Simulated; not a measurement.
## Run report: MoH₂SO₂F₂, molecular dynamics (part 1 of 2)

MoH₂SO₂F₂, SMILES [OH][Mo]([OH])([F])([F])=[S], computed with RKS PBE/def2-SVP.

The geometry comes from this level: PBE0-D4/def2-TZVP. Figures and captions count atoms from 1; the log counts them from 0 in places.

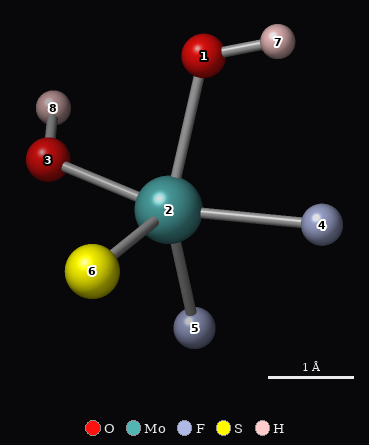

The starting structure (ball-and-stick view, seen at a tilt; atoms are numbered from 1 in the order of the input). Sticks mark near contacts. Bond lengths as drawn: F–Mo 1.85 to 1.87 Å, H–O 0.96 Å, Mo–O 1.85 to 1.89 Å and Mo–S 2.08 Å.

**Key numbers**

- outcome: finished
- mean temperature over the second half: 269 K
- trajectory: 20 steps, 10 fs
- ensemble: nvt_langevin
- temperature in the input: 500 K
- time step: 0.5 fs
- potential energy (last step): −22233.1825 eV
- SCF solution under orbital rotations (last step): stable
- largest force (length of the vector) (last step): 3.232 eV/Å
- dipole moment (last step): 3.13 D
- hardware: 4 threads of Arm Neoverse V1, 23 GiB of memory available, shared host
- wall time: 32 s (CPU time 2 min)
- peak memory: 0.17 GiB

**Remarks**

So short a trajectory is not equilibrated. The logged temperature at the start can lie below the typed one, since it is counted over all degrees of freedom. The temperature stays far from the 500 K of the thermostat over the second half: the run isn't equilibrated.

**Input file**
```yaml
crystal:
  periodic: [false, false, false]
  atoms:
    - {symbol: O, position_ang: [-0.175823, -1.308820, 0.732895]}
    - {symbol: Mo, position_ang: [-0.092159, 0.413309, -0.035546]}
    - {symbol: O, position_ang: [1.654132, -0.018719, -0.460482]}
    - {symbol: F, position_ang: [-1.944745, 0.170337, -0.105970]}
    - {symbol: F, position_ang: [-0.337211, 1.268011, -1.655129]}
    - {symbol: S, position_ang: [0.127322, 1.843764, 1.456059]}
    - {symbol: H, position_ang: [-1.066205, -1.611136, 0.942581]}
    - {symbol: H, position_ang: [1.926889, -0.813746, -0.930107]}
basis:
  gaussian: {orbitals: def2-SVP}
hamiltonian: {xc: {name: PBE}}
md: {timestep: 0.5 fs, n_steps: 20, ensemble: nvt_langevin, temperature: 500, initial_velocities: maxwell_boltzmann, friction: 0.01, seed: 554}
```

Command:
```bash
dft run in.yaml --threads 4 --pin off --events-out ev --progress --plain --max-ram 11315MiB
```

**Log**
```
Functional definition: PBE
  name "PBE"
  cite "Perdew, Burke & Ernzerhof, Phys. Rev. Lett. 77, 3865 (1996) doi:10.1103/PhysRevLett.77.3865"
  parent pbe
  parameter kappa = 0.804
  parameter beta = 0.06672455060314922
  exchange = pbe_x(kappa = kappa, mu = beta*pi^2/3)
  correlation = pbe_c(beta = beta)
1206 factors; their error is unknown
mean field evaluation 1: about -22219.3226 eV, gradient 9.0e1 eV
mean field evaluation 2: about -21912.5118 eV, gradient 3.3e2 eV
mean field evaluation 4: about -22223.4120 eV, gradient 6.6e1 eV
mean field evaluation 8: about -22233.4580 eV, gradient 1.9e0 eV
mean field evaluation 16: about -22233.4098 eV, gradient 3.0e-3 eV
mean field -22233.40979713 eV, -817.0627396979 hartree, gradient 2.1e-5 eV, S^2 0.000000; 0 other end points of the search recorded, 0 dependent functions left out
the calculation of the forces begins
reference -22233.40986992 eV, -817.0627423733 hartree; 33, 33 occupied and 82, 82 virtual orbitals, 1206 factors
md step     0: t =     0.00 fs  T =   437.5 K  F+E_penalty+E_count = -22233.40979713 eV  E_kin = 0.452410 eV  (33 SCF iters)
these checks for a lower state are left out or cut short: starts, cluster_reference, orbital_swaps, neighbouring_geometries, increment
1206 factors; their error is unknown
mean field -22233.40564493 eV, -817.0625871077 hartree, gradient 1.0e-5 eV, S^2 0.000000; 0 other end points of the search recorded, 0 dependent functions left out
[... from here on the field's lines of each further geometry are left out, up to the last ...]
md step     1: t =     0.50 fs  T =   427.0 K  F+E_penalty+E_count = -22233.40564493 eV  E_kin = 0.441581 eV  (36 SCF iters)
md step     2: t =     1.00 fs  T =   408.5 K  F+E_penalty+E_count = -22233.39040228 eV  E_kin = 0.422466 eV  (36 SCF iters)
md step     3: t =     1.50 fs  T =   390.3 K  F+E_penalty+E_count = -22233.37135351 eV  E_kin = 0.403625 eV  (36 SCF iters)
md step     4: t =     2.00 fs  T =   381.6 K  F+E_penalty+E_count = -22233.35525860 eV  E_kin = 0.394569 eV  (36 SCF iters)
md step     5: t =     2.50 fs  T =   364.8 K  F+E_penalty+E_count = -22233.34454465 eV  E_kin = 0.377268 eV  (36 SCF iters)
md step     6: t =     3.00 fs  T =   359.6 K  F+E_penalty+E_count = -22233.33629034 eV  E_kin = 0.371831 eV  (37 SCF iters)
md step     7: t =     3.50 fs  T =   357.8 K  F+E_penalty+E_count = -22233.32830774 eV  E_kin = 0.369964 eV  (37 SCF iters)
md step     8: t =     4.00 fs  T =   334.2 K  F+E_penalty+E_count = -22233.31836836 eV  E_kin = 0.345571 eV  (36 SCF iters)
md step     9: t =     4.50 fs  T =   315.2 K  F+E_penalty+E_count = -22233.30666060 eV  E_kin = 0.325891 eV  (37 SCF iters)
md step    10: t =     5.00 fs  T =   309.5 K  F+E_penalty+E_count = -22233.29279778 eV  E_kin = 0.320055 eV  (37 SCF iters)
md step    11: t =     5.50 fs  T =   296.2 K  F+E_penalty+E_count = -22233.27576748 eV  E_kin = 0.306339 eV  (37 SCF iters)
md step    12: t =     6.00 fs  T =   301.2 K  F+E_penalty+E_count = -22233.25344236 eV  E_kin = 0.311514 eV  (37 SCF iters)
md step    13: t =     6.50 fs  T =   273.3 K  F+E_penalty+E_count = -22233.22523115 eV  E_kin = 0.282608 eV  (36 SCF iters)
md step    14: t =     7.00 fs  T =   257.4 K  F+E_penalty+E_count = -22233.19981713 eV  E_kin = 0.266173 eV  (36 SCF iters)
md step    15: t =     7.50 fs  T =   262.8 K  F+E_penalty+E_count = -22233.18796569 eV  E_kin = 0.271786 eV  (35 SCF iters)
md step    16: t =     8.00 fs  T =   256.7 K  F+E_penalty+E_count = -22233.19301111 eV  E_kin = 0.265436 eV  (36 SCF iters)
md step    17: t =     8.50 fs  T =   260.1 K  F+E_penalty+E_count = -22233.20689339 eV  E_kin = 0.268930 eV  (36 SCF iters)
md step    18: t =     9.00 fs  T =   277.4 K  F+E_penalty+E_count = -22233.21329683 eV  E_kin = 0.286892 eV  (37 SCF iters)
md step    19: t =     9.50 fs  T =   238.3 K  F+E_penalty+E_count = -22233.20352586 eV  E_kin = 0.246456 eV  (36 SCF iters)
the calculation of the forces begins
reference -22233.18249132 eV, -817.0543863638 hartree; 33, 33 occupied and 82, 82 virtual orbitals, 1206 factors
1206 factors; their error is unknown
mean field evaluation 192: about -22219.0678 eV, gradient 9.0e1 eV
mean field -22233.18241910 eV, -817.0543837096 hartree, gradient 1.2e-5 eV, S^2 0.000000; 1 other end points of the search recorded, 0 dependent functions left out
the calculation of the forces begins
reference -22233.18249132 eV, -817.0543863638 hartree; 33, 33 occupied and 82, 82 virtual orbitals, 1206 factors
md step    20: t =    10.00 fs  T =   222.6 K  F+E_penalty+E_count = -22233.18241910 eV  E_kin = 0.230153 eV  (37 SCF iters)
```

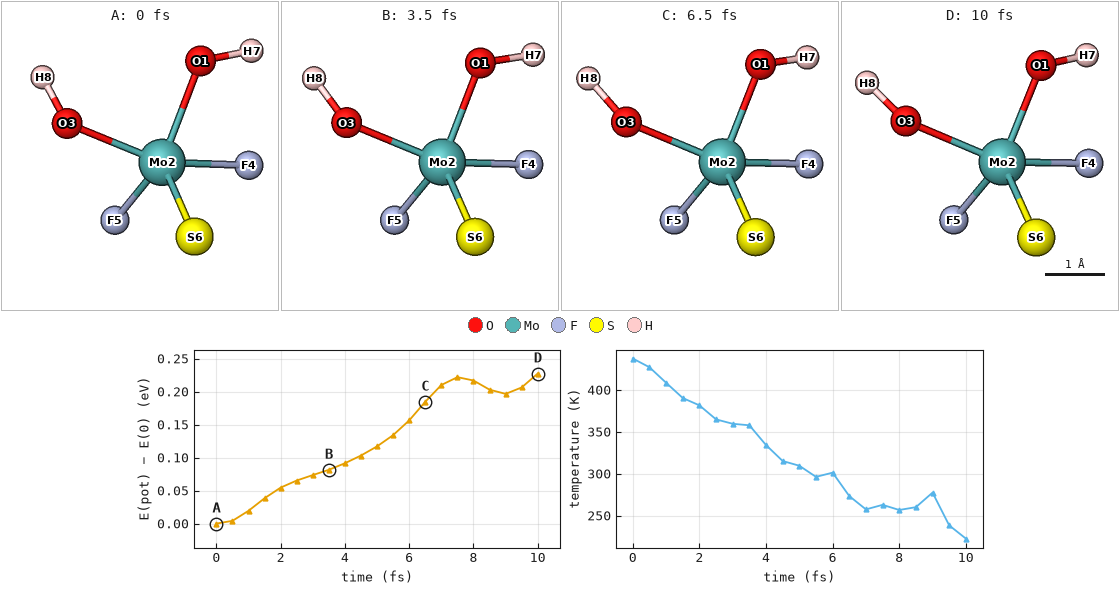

Frames of the molecular dynamics (ball-and-stick, seen at a tilt) above the curves, on which the letters mark them. The trajectory kept here has 21 frames over 10 fs. The temperature starts at 438 K, ranges from 223 to 438 K and averages 269 K over the second half. The potential energy ends 0.227 eV above its first value. After an unweighted best fit of the last frame on the first, the root-mean-square displacement is 0.13 Å, and H8 has moved furthest (0.25 Å).

```
Total energy: -22233.18249132 eV, -817.0543863638 hartree
Atom 0 at    -0.216502    -1.237615     0.708246 Å, force    -1.092091    -2.841941     1.085735 eV/Å
Atom 1 at    -0.092296     0.408483    -0.031678 Å, force     1.402318     1.928031    -1.635776 eV/Å
Atom 2 at     1.653678    -0.069425    -0.499500 Å, force    -0.901700     1.612819     0.958674 eV/Å
Atom 3 at    -1.937622     0.150802    -0.110767 Å, force    -0.844190     0.277147    -0.199988 eV/Å
Atom 4 at    -0.321070     1.274676    -1.682849 Å, force    -0.114518    -0.001957     0.180396 eV/Å
Atom 5 at     0.115679     1.849870     1.507251 Å, force     0.045755     0.044144     0.049072 eV/Å
Atom 6 at    -1.161217    -1.560164     0.677797 Å, force     0.797975     0.071975     0.298937 eV/Å
Atom 7 at     2.216075    -0.679218    -0.951999 Å, force     0.706452    -1.090217    -0.737049 eV/Å
Dipole moment:     0.257442    -0.591070    -0.092825 e Å
```

**Trajectory as extended XYZ (Å, eV, eV/Å), 21 frames, from step=0 to step=20**
```
8
Properties=species:S:1:pos:R:3:forces:R:3 step=0 time_fs=0.0 energy=-22233.40980 temperature=437.5
O    -0.1758   -1.3088    0.7329    0.6669  -0.3275   0.1157
Mo   -0.0922    0.4133   -0.0355   -0.2135  -0.3777  -0.4009
O     1.6541   -0.0187   -0.4605    0.4813   0.4383   0.2130
F    -1.9447    0.1703   -0.1060   -0.5270  -0.0396  -0.0035
F    -0.3372    1.2680   -1.6551   -0.0713   0.3541  -0.5715
S     0.1273    1.8438    1.4561    0.1129   0.8067   0.8355
H    -1.0662   -1.6111    0.9426   -0.6984  -0.2502   0.1969
H     1.9269   -0.8137   -0.9301    0.2491  -0.6041  -0.3851
8
Properties=species:S:1:pos:R:3:forces:R:3 step=1 time_fs=0.5 energy=-22233.40564 temperature=427.0
O    -0.1771   -1.3036    0.7305   -0.0055  -0.6882   0.3324
Mo   -0.0922    0.4129   -0.0351   -0.0966  -0.2415  -0.5195
O     1.6542   -0.0223   -0.4628    0.2783   0.8714   0.4716
F    -1.9438    0.1687   -0.1059   -0.5600  -0.0200  -0.0118
F    -0.3367    1.2692   -1.6562   -0.0721   0.3280  -0.5265
S     0.1272    1.8438    1.4579    0.1099   0.7810   0.8174
H    -1.0852   -1.6042    0.9327   -0.0408  -0.0412   0.0550
H     1.9450   -0.7995   -0.9333    0.3868  -0.9894  -0.6186
8
Properties=species:S:1:pos:R:3:forces:R:3 step=2 time_fs=1.0 energy=-22233.39040 temperature=408.5
O    -0.1786   -1.2985    0.7278   -0.6210  -1.0276   0.5241
Mo   -0.0923    0.4125   -0.0346    0.0175  -0.0980  -0.6347
O     1.6543   -0.0255   -0.4653    0.1067   1.1730   0.6611
F    -1.9430    0.1673   -0.1058   -0.5932  -0.0003  -0.0204
F    -0.3363    1.2701   -1.6573   -0.0740   0.3039  -0.4836
S     0.1269    1.8440    1.4600    0.1065   0.7521   0.7952
H    -1.1039   -1.5980    0.9225    0.5622   0.1420  -0.0601
H     1.9636   -0.7876   -0.9364    0.4953  -1.2450  -0.7816
8
Properties=species:S:1:pos:R:3:forces:R:3 step=3 time_fs=1.5 energy=-22233.37135 temperature=390.3
O    -0.1801   -1.2936    0.7249   -1.1210  -1.3216   0.6788
Mo   -0.0923    0.4120   -0.0342    0.1324   0.0522  -0.7550
O     1.6547   -0.0281   -0.4677   -0.0067   1.2996   0.7479
F    -1.9423    0.1661   -0.1057   -0.6242   0.0186  -0.0284
F    -0.3358    1.2708   -1.6587   -0.0755   0.2775  -0.4349
S     0.1266    1.8442    1.4621    0.1023   0.7203   0.7693
H    -1.1210   -1.5915    0.9119    1.0495   0.2798  -0.1382
H     1.9835   -0.7788   -0.9397    0.5431  -1.3265  -0.8394
8
Properties=species:S:1:pos:R:3:forces:R:3 step=4 time_fs=2.0 energy=-22233.35526 temperature=381.6
O    -0.1817   -1.2891    0.7222   -1.5141  -1.5698   0.7980
Mo   -0.0923    0.4115   -0.0338    0.2541   0.2014  -0.8787
O     1.6552   -0.0306   -0.4700   -0.0270   1.2089   0.6977
F    -1.9418    0.1653   -0.1057   -0.6529   0.0361  -0.0359
F    -0.3352    1.2716   -1.6605   -0.0762   0.2485  -0.3807
S     0.1264    1.8443    1.4644    0.0978   0.6867   0.7407
H    -1.1364   -1.5846    0.9004    1.4274   0.3763  -0.1835
H     2.0051   -0.7735   -0.9441    0.4909  -1.1881  -0.7576
```
